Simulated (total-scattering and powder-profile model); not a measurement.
# Ripples and resolution in the pair distribution function of BaNiS₂

BaNiS₂, tetragonal, space group P4/nmm (No. 129), with a = 4.430 Å and c = 8.893 Å. G(r) was computed from the structure for X-rays, with the data cut at Q = 8 and 22 Å⁻¹.

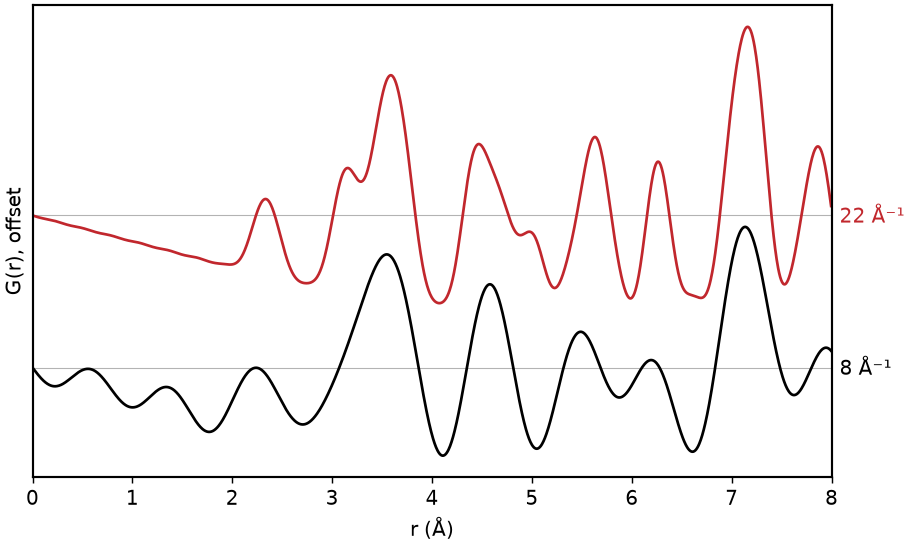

Two distances can be told apart only if they differ by about π/Q_max, which is 0.39 Å at 8 Å⁻¹ and 0.14 Å at 22 Å⁻¹. Thermal motion sets another limit: the pairs at the first distance alone give a peak about 0.31 Å wide, however far the data go. The cut also leaves ripples around every peak, with a period of about 2π/Q_max, 0.79 Å in the lowest curve. They are no distances, though they look like small peaks.
